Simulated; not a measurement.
**AlAs (F-43m): phonons against volume**

Which modes of AlAs drive its thermal expansion?

Experimental results on record:
- heat capacity C_P per formula unit 45.8 J/mol/K and bulk modulus 77 GPa near room temperature (given in “High-Throughput Prediction of Finite-Temperature Properties using the Quasi-Harmonic Approximation”, 2016, arXiv:1603.06924)

Program: an electronic-structure code. Level of theory: DFT LDA, scalar-relativistic, plane waves, PAW. Results are calculated unless marked as measured.

## 1. The starting structure

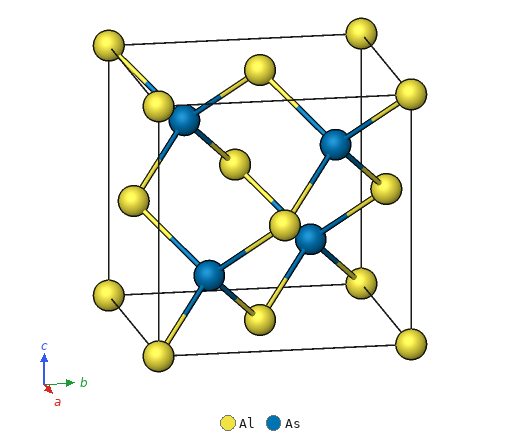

The cell as given, slightly off an axis (aluminium yellow, arsenic blue). This picture shows the conventional cell, with its axes. Bonds to atoms that aren't drawn are left out. Some periodic images of atoms are drawn too.

## 2. Probe on a coarse mesh

Before spending time, one coarse run tells the gap and the pressure of the starting cell.

Contents of input.yaml:

```yaml
crystal:
  lattice:
    - [0.0, 2.8304, 2.8304]
    - [2.8304, 0.0, 2.8304]
    - [2.8304, 2.8304, 0.0]
  atoms:
    - { symbol: Al, position: [0.0, 0.0, 0.0] }
    - { symbol: As, position: [0.25, 0.25, 0.25] }
kpoints:
  mp_grid: { grid: [6, 6, 6] }
hamiltonian:
  xc: lda
scf:
  occupations: { method: gaussian, width: 0.1 }
output:
  forces: true
  stress: true
  eigenvalues: true
```

Launch:

```bash
> dft run input.yaml --threads 4 --pin off --max-ram 16384MiB --backend cpu --events-out ev --progress --plain --runs-dir out
```

Numbers of over 12 decimals in the logs are rounded to 6 here.

Log:

```text
Engine: dft, aarch64-unknown-linux-gnu
Pseudopotentials: kind: paw
Pseudopotential: Al, paw, valence charge 3, recommended cutoff 420 eV (normal), Al.paw
Pseudopotential: As, paw, valence charge 15, recommended cutoff 420 eV (normal), As.paw
Functional definition: SPW92
  exchange = slater_x
  correlation = pw_c
Crystal: 2 atoms, lattice volume = 45.350 Å³
Basis set: ecut = 420 eV, 893 PW (Γ)
Bands: 13, of which v1, the nominal top of the filled ones, is band 9 counted from 1 (8 counted from 0)
Symmetry: 24 space group operations
Space group: F-43m (ITA 216), of the structure as read, at distance tolerance 3.6e-5 Å
k-points: 16 of 216 (time reversal used)
Non-local potential: Al, projectors of the file, l = 0: 2, l = 1: 2, l = 2: 1
Non-local potential: As, projectors of the file, l = 0: 2, l = 1: 2, l = 2: 3, l = 3: 1
PAW form: soft (Blöchl's): semilocal exchange-correlation on the pseudo side does not see the compensation charge
PAW frozen core: Al, regenerated for the run's functional, and the local potential with it (the file was generated under x = pbe(κ = 0.804, μ = 0.219515), c = pbe(β = 0.066725))
PAW frozen core: As, regenerated for the run's functional, and the local potential with it (the file was generated under x = pbe(κ = 0.804, μ = 0.219515), c = pbe(β = 0.066725))
PAW one-centre angular grid: Al, 110 points (default); XC on 64 Gauss nodes
PAW one-centre angular grid: As, 590 points (default); XC on 64 Gauss nodes
Initial density: superposition of atomic densities (neutral atoms: chi_scale 0, normalization atom), corrected by the library's trained network
Initial wavefunctions: pseudopotential atomic-orbital guess
Functional: x = slater, c = lda
SCF iter   1: F=—  HF=-5287.476707 eV  |F-HF|=—  |Δ(HF+E_count)|=         —  Δρ=3.90e-3  dr2=3.54e-3  ethr=1.77e-3  ⟨swp⟩=5.2  Hψ=1214  notcnv=0
preconditioner: auto → none  [insulator: Δε(μ)=1.341 eV  Ē_g=9.854 eV  σ=0.100 eV  W_gap=1.00  n_scr=14 (ndim 8)  ℏωp=15.6 eV  f_vac=0.006  D(μ)=0.00/eV (n_scr^D=0)  ε∞_Penn≈3.5]
SCF iter   2: F=—  HF=-5287.475766 eV  |F-HF|=—  |Δ(HF+E_count)|=   9.40e-4  Δρ=1.93e-3  dr2=7.91e-4  ethr=1.97e-5  ⟨swp⟩=1.4  Hψ=353  notcnv=0
SCF iter   3: F=—  HF=-5287.475659 eV  |F-HF|=—  |Δ(HF+E_count)|=   1.07e-4  Δρ=1.35e-4  dr2=8.36e-6  ethr=4.39e-6  ⟨swp⟩=1.4  Hψ=244  notcnv=0
SCF iter   4: F=—  HF=-5287.475657 eV  |F-HF|=—  |Δ(HF+E_count)|=   2.70e-6  Δρ=1.42e-5  dr2=6.59e-8  ethr=4.64e-8  ⟨swp⟩=2.0  Hψ=349  notcnv=0
iter 5 did not close the SCF: its close was put off for the readings that it lacked (scf_convergence_deferred on its scf_iter line)
SCF iter   5: F=-5287.475656 eV  HF=-5287.475656 eV  |F-HF|=4.27e-8  |Δ(HF+E_count)|=   3.41e-7  Δρ=1.03e-5  dr2=2.54e-8  ethr=3.66e-10  ⟨swp⟩=2.0  Hψ=352  notcnv=0
SCF iter   6: F=-5287.475656 eV  HF=-5287.475656 eV  |F-HF|=9.48e-9  |Δ(HF+E_count)|=   1.51e-8  Δρ=2.96e-6  dr2=5.48e-9  ethr=1.41e-10  ⟨swp⟩=2.0  Hψ=711  notcnv=0
SCF 1 converged in 6 iterations: F = -5287.475656 eV  dr2 = 5.48e-9
  greatest PAW one-centre occupation: 0.999 electrons in one spin orbital (limit 2), on the As atom at site 1 (counted from 0), in its partial waves of l = 2
SCF converged after 6 iterations
Free energy (F): -5287.475656 eV
Harris-Foulkes:  -5287.475656 eV  (|F-HF|=9.48e-9)
Internal energy: -5287.475656 eV  (E = F + TS)
E sigma→0 (E₀):  -5287.475656 eV
Fermi energy:    6.799699 eV
--- Per-component energies (eV) ---
  E_band       = -272.305807
  E_kinetic    = 127.364220
  E_local      = -2122.671832  (includes V_loc(G=0)·N_el)
  E_nonlocal   = -654.139852
  E_hartree    = 1132.046475
  E_xc         = -118.396404
  E_vxc        = -109.058343  (∫ρ·V_xc dr)
  E_paw        = -2197.473157  (= ΣΔE_a)
  E_vpaw       = 222.103522  (= ΣTr[D̂ρ^β])
  E_aug_tail   = 0.000005  (compensation charges beyond the density's cutoff)
  E_ewald      = -1456.336059
  E_core_change = 2.130947  (= ΣΔE_core)
  E_smearing   = -0.000000  (= −TS)
  E_closure    = 0.000000  (closes the sum)
  Σ components = -5287.475656   (vs F -5287.475656, Δ=0.00e0)
--- Forces (eV/Å), atoms counted from 1 ---
  atom   1  Al     0.00000000    -0.00000000     0.00000000
  atom   2  As    -0.00000000    -0.00000000     0.00000000
  max |Σ_I F_I| component: 1.90e-16 eV/Å
--- Stress (GPa, compression-positive) ---
       -1.216580      -0.000000      -0.000000
       -0.000000      -1.216580       0.000000
       -0.000000       0.000000      -1.216580
  P = ⅓ Tr σ = -1.2166 GPa (-12.166 kbar)
--- Band table (eV; the first three rows and the last of 16) ---
  k-point 0: bands = [... 5 lower, -5.7833, 6.1267, 6.1267, 6.1267, 7.9732, 10.3891, 10.3891, 10.3891]
  k-point 1: bands = [... 5 lower, -5.5169, 3.9968, 5.8652, 5.8652, 8.8152, 10.8216, 10.8216, 11.2226]
  k-point 2: bands = [... 5 lower, -4.8444, 1.6115, 5.4673, 5.4673, 8.3690, 10.9571, 10.9571, 13.4799]
  k-point 15: bands = [... 5 lower, -3.8142, 0.9288, 3.1818, 3.4325, 9.2190, 10.1660, 13.1608, 13.8765]
```

Elapsed: 0.99 s, on 4 threads of Arm Neoverse V1, shared host; peak memory 0.28 GiB.

This step gave:

- pressure: -1.217 GPa
- gap on the k-mesh: 1.346 eV
- volume per atom: 22.67 Å³

The start is under -1.2 GPa at this level and looks like an insulator or semiconductor on this mesh.

## 3. Relaxation

Phonons are second derivatives about a minimum, so cell and atoms are relaxed first, inside the symmetry of the start.

input.yaml, the sections that differ from step 2:

```yaml
kpoints:
  mp_grid: { grid: [8, 8, 8] }
scf:
  occupations: { method: gaussian, width: 0.02 }
output:
  forces: true
  stress: true
  eigenvalues: true
  write_density: true
  write_potential: true
  elf: true
  volumetric_format: npy
relax:
  adjacent_minimum: "off"
  f_tol: 0.005
  max_steps: 80
  cell: { stress_tol: 0.05 }
# crystal, hamiltonian: as in step 2
```

Log:

```text
[...]
Crystal: 2 atoms, lattice volume = 45.350 Å³
Basis set: ecut = 420 eV, 893 PW (Γ)
Bands: 13, of which v1, the nominal top of the filled ones, is band 9 counted from 1 (8 counted from 0)
Symmetry: 24 space group operations
[...]
k-points: 29 of 512 (time reversal used)
[...]
SCF iter   1: F=—  HF=-5287.488110 eV  |F-HF|=—  |Δ(HF+E_count)|=         —  Δρ=4.01e-3  dr2=4.03e-3  ethr=1.77e-3  ⟨swp⟩=6.0  Hψ=2368  notcnv=0
[...]
SCF iter   6: F=-5287.487017 eV  HF=-5287.487017 eV  |F-HF|=3.33e-10  |Δ(HF+E_count)|=   3.83e-8  Δρ=2.73e-6  dr2=1.70e-9  ethr=1.67e-10  ⟨swp⟩=5.1  Hψ=2017  notcnv=0
SCF 1 converged in 6 iterations: F = -5287.487017 eV  dr2 = 1.70e-9
[...]
relax step   1: F+E_penalty+E_count = -5287.48701721 eV  Δ(F+E_penalty+E_count) = +0.000e0 eV  max|allowed force component| = 8.847e-17 eV/Å  Δτ_max = 0.0000 Å  P = -1.229 GPa  Ω = 45.350 Å³  (6 SCF iters, dr2 threshold 1.00e-7 eV, accepted)
Crystal: 2 atoms, lattice volume = 44.691 Å³
[...]
iter 1 solved again at ethr=2.09e-6 eV; its pass at ethr=3.10e-3 eV (dr2=3.76e-4 eV) is discarded
[...]
SCF iter   4: F=-5287.490044 eV  HF=-5287.490044 eV  |F-HF|=4.07e-8  |Δ(HF+E_count)|=   1.77e-6  Δρ=2.22e-5  dr2=1.36e-7  ethr=1.11e-9  ⟨swp⟩=6.2  Hψ=2239  notcnv=0
SCF 2 converged in 4 iterations: F = -5287.490044 eV  dr2 = 1.36e-7
relax step   2: F+E_penalty+E_count = -5287.49004406 eV  Δ(F+E_penalty+E_count) = -3.027e-3 eV  max|allowed force component| = 3.444e-17 eV/Å  Δτ_max = 0.0000 Å  P = -0.163 GPa  Ω = 44.691 Å³  energy of the carried Pulay correction = +1.368e-4 eV  (4 SCF iters, dr2 threshold 2.00e-7 eV, accepted)
Crystal: 2 atoms, lattice volume = 44.592 Å³
[...]
SCF iter   4: F=-5287.490114 eV  HF=-5287.490114 eV  |F-HF|=8.12e-10  |Δ(HF+E_count)|=   5.49e-8  Δρ=3.66e-6  dr2=3.58e-9  ethr=3.69e-10  ⟨swp⟩=7.2  Hψ=2064  notcnv=0
SCF 3 converged in 4 iterations: F = -5287.490114 eV  dr2 = 3.58e-9
relax step   3: F+E_penalty+E_count = -5287.49011388 eV  Δ(F+E_penalty+E_count) = -6.982e-5 eV  max|allowed force component| = 1.941e-17 eV/Å  Δτ_max = 0.0000 Å  P = +0.004 GPa  Ω = 44.592 Å³  energy of the carried Pulay correction = +1.575e-4 eV  (4 SCF iters, dr2 threshold 6.64e-8 eV, accepted)
[...]
SCF iter   5: F=-5287.489962 eV  HF=-5287.489962 eV  |F-HF|=9.09e-13  |Δ(HF+E_count)|=  3.09e-11  Δρ=4.78e-8  dr2=3.56e-13  ethr=1.00e-12  ⟨swp⟩=5.0  Hψ=1360  notcnv=0
SCF 4 converged in 5 iterations: F = -5287.489962 eV  dr2 = 3.56e-13
relax step   4: F+E_penalty+E_count = -5287.48996166 eV  Δ(F+E_penalty+E_count) = +1.522e-4 eV  max|allowed force component| = 1.070e-17 eV/Å  Δτ_max = 0.0000 Å  P = -0.000 GPa  Ω = 44.592 Å³  stress off target by 6.12e-5 GPa  SCF on the basis re-selected at this cell (its energy is not comparable with the rows above)  (5 SCF iters)
basis re-selected at this cell: Δ(F+E_penalty+E_count) = +1.522e-4 eV, ΔP = -0.005 GPa vs the last step (what re-selecting the basis moved, of the pressure what is left beyond the Pulay correction that the steps carried, after the strain that the cell walked since its last selection, with what the two solves' SCF thresholds leave and, on support functions, any second-order correction that the steps lacked; it is no m [...]
SCF converged after 5 iterations
Free energy (F): -5287.489962 eV
[...]
Internal energy: -5287.489962 eV  (E = F + TS)
E sigma→0 (E₀):  -5287.489962 eV
Fermi energy:    6.967843 eV
[...]
--- Stress (GPa, compression-positive) ---
       -0.000061      -0.000000      -0.000000
       -0.000000      -0.000061       0.000000
       -0.000000       0.000000      -0.000061
  P = ⅓ Tr σ = -0.0001 GPa (-0.001 kbar)
--- Band table (eV; the first three rows and the last of 29) ---
  k-point 0: bands = [... 5 lower, -5.6979, 6.3061, 6.3061, 6.3061, 8.2878, 10.6025, 10.6025, 10.6025]
  k-point 1: bands = [... 5 lower, -5.5427, 4.8471, 6.1435, 6.1435, 9.0571, 10.8867, 10.8867, 10.9905]
  k-point 2: bands = [... 5 lower, -5.1118, 2.8633, 5.8231, 5.8231, 8.8724, 11.2230, 11.2230, 12.7303]
  k-point 28: bands = [... 5 lower, -3.6656, 1.1726, 3.0531, 3.4215, 10.5672, 11.9653, 11.9919, 12.3132]
--- Relaxed structure (3 steps of the walk, 3 accepted, 1 SCFs on fresh bases) ---
  F+E_penalty+E_count = -5287.48996166 eV   max|allowed force component| = 1.070e-17 eV/Å   (the final SCF, on the basis selected at the relaxed cell)
  cell:  # Å, volume = 44.5917 Å³
    - [0, 2.814544, 2.814544]
    - [2.814544, 0, 2.814544]
    - [2.814544, 2.814544, 0]
  atoms:
    - { symbol: Al, position: [0, 0, 0] }
    - { symbol: As, position: [0.250000, 0.250000, 0.250000] }
```

Run time: 2.5 s. Hardware: 4 threads; peak memory 0.33 GiB; 8.3 s of CPU time.

The steps of the relaxation:

```
step  energy less that of the first step (eV)  largest force component (eV/Å)  pressure (GPa)  volume (Å³)
   1                                   0.0000                          0.0000           -1.23        45.35
   2                                  -0.0030                          0.0000           -0.16        44.69
   3                                  -0.0031                          0.0000            0.00        44.59
  4*                                  -0.0029                          0.0000            0.00        44.59
```

Relaxation steps marked * repeat the geometry before them on a plane-wave basis chosen anew for their cell, so energy and pressure can jump there.

The run keeps the 24 symmetry operations that it works with, so distortions that break them were not tested.

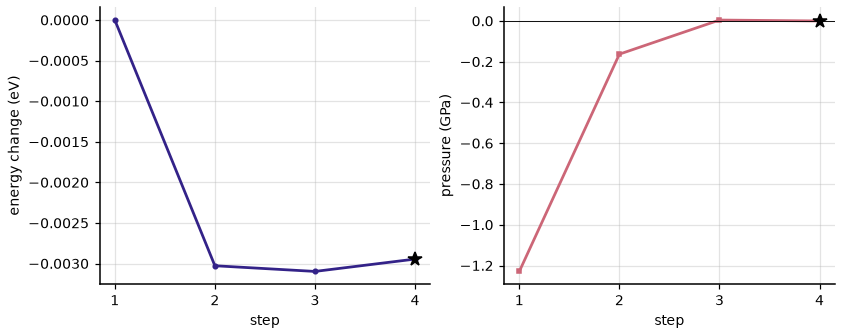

Energy and pressure along the relaxation. Stars mark steps on a basis chosen anew.

```
conventional cell, symmetrised  before  after  change
                         a (Å)   5.661  5.629  -0.6 %
                         b (Å)   5.661  5.629  -0.6 %
                         c (Å)   5.661  5.629  -0.6 %
              volume (Å³/atom)   22.67  22.30  -1.7 %
```

The relaxed structure:

```
Al As
1.0
     0.00000    2.81454    2.81454
     2.81454    0.00000    2.81454
     2.81454    2.81454    0.00000
Al As
1 1
Cartesian
  0.0000 0.0000 0.0000
  1.4073 1.4073 1.4073
```

Numbers from this step:

| Property | Result |
| --- | --- |
| pressure | -6.12e-5 GPa |
| gap on the k-mesh | 1.323 eV |
| volume per atom | 22.30 Å³ |

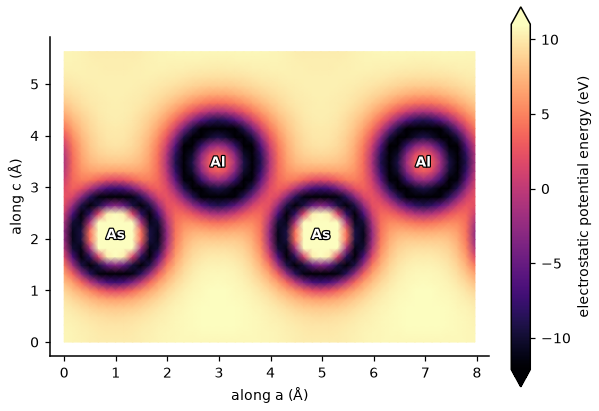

Electrostatic potential energy in the ac plane of a cell with a along [110], b along [-110] and c along [001] of the cube at fractional y = 0.000, with atoms of Al and As within 0.2 Å of it. With pseudopotentials it is smooth inside the atoms' cores, unlike the true potential. The map starts off the cell's origin, so that atoms lie inside it.

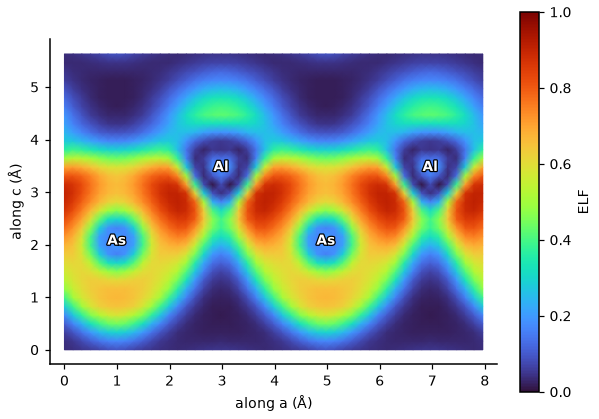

ELF in the ac plane of a cell with a along [110], b along [-110] and c along [001] of the cube at fractional y = 0.000, with atoms of Al and As within 0.2 Å of it. It is the smooth field of the valence electrons, not physical close to the nuclei. The map starts off the cell's origin, so that atoms lie inside it.

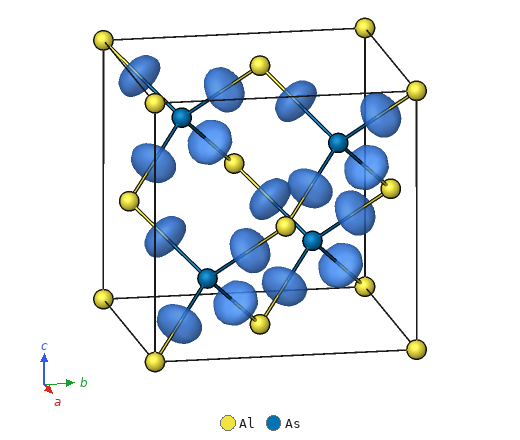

Surface of ELF = 0.83. Bonds to atoms that aren't drawn are left out.

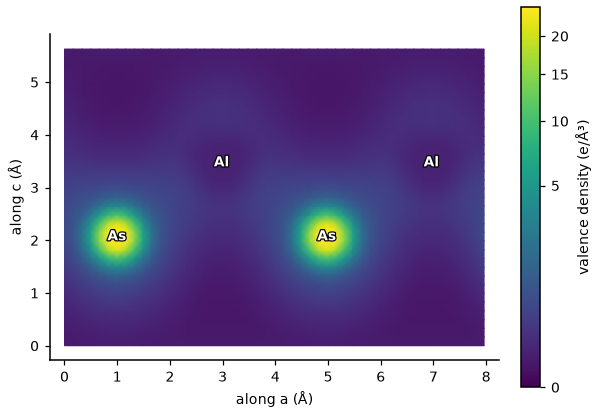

Valence density in the ac plane of a cell with a along [110], b along [-110] and c along [001] of the cube at fractional y = 0.000, with atoms of Al and As within 0.2 Å of it. It is the smooth field of the valence electrons, not physical close to the nuclei. The map starts off the cell's origin, so that atoms lie inside it. The colour scale is stretched toward low values.

The relaxation ends with a pressure of 0.00 GPa.

(Continued in part 2 of 4.)

[Logs are printed without paths, hosts, clocks, repeated set-up lines and the standing remarks that a program may print on its own settings, such as how far it seeks lower states.]

[Hosts, paths, dates, database ids (printed as entryN), source tags and the programs' standing remarks are cut or masked in the printed files.]

[A step with changed settings may run another functional than the one named; its input shows which.]

[Of the runs on displaced cells, only some may be shown.]
